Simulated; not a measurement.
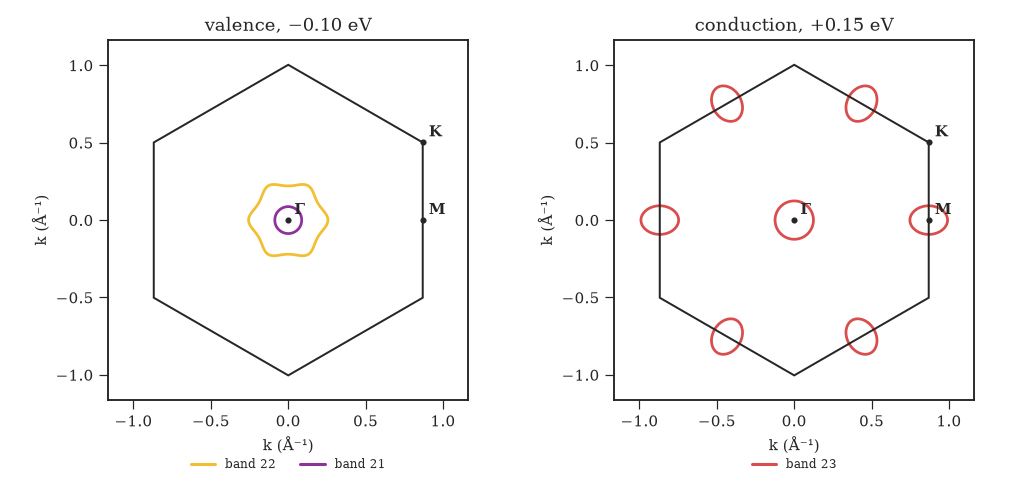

A single layer of CdIBr (space group of the slab cell P3m1): constant-energy contours at both band edges (energies from each edge).

The calculation used DFT PBE, scalar-relativistic, plane waves, PAW; levels and slopes on a dense k mesh at the converged density. No spin polarisation. k mesh for the levels: 54×54×1. Unrelaxed database geometry. The cell comes from a database of computed structures, not from a measurement.

Masses come from a second pass at points close to the extrema; at the energies drawn a band may no longer be parabolic.

### What kind of gap has this crystal, and what size does the calculation give?

The gap is direct, 2.63 eV at this level of theory, which underestimates gaps and can reorder valleys that lie close.

### Give the valleys and their effective masses.

Valence band (extrema up to 0.10 eV from the edge): one maximum at Γ, two bands meeting there, with masses of 0.28 and 2.15 mₑ for the two bands, each the same along x and y. Band 22 forms the valence edge; band 21 meets it there.
Conduction band (extrema up to 0.15 eV from the edge): one minimum at Γ, mass 0.36 mₑ in all directions; three equivalent minima at M, 0.08 eV above the edge, principal masses 0.42 and 0.75 mₑ. Band 23 forms the conduction edge.

Spin-orbit coupling, left out here, can change the gap, its kind, the place of the band edges and the masses, since the compound holds Cd, I and Br.

Run time: the run behind this (3 atoms in its input) took 2.8 min (wall time) on one thread of Arm Neoverse V2, with a peak memory of 1.1 GiB. The command was `dft run input.yaml --threads 1 --pin off --max-ram 3072MiB --backend cpu --events-out ev --progress --plain --runs-dir out`. The host was shared, so the time is rough. The program was a development build.
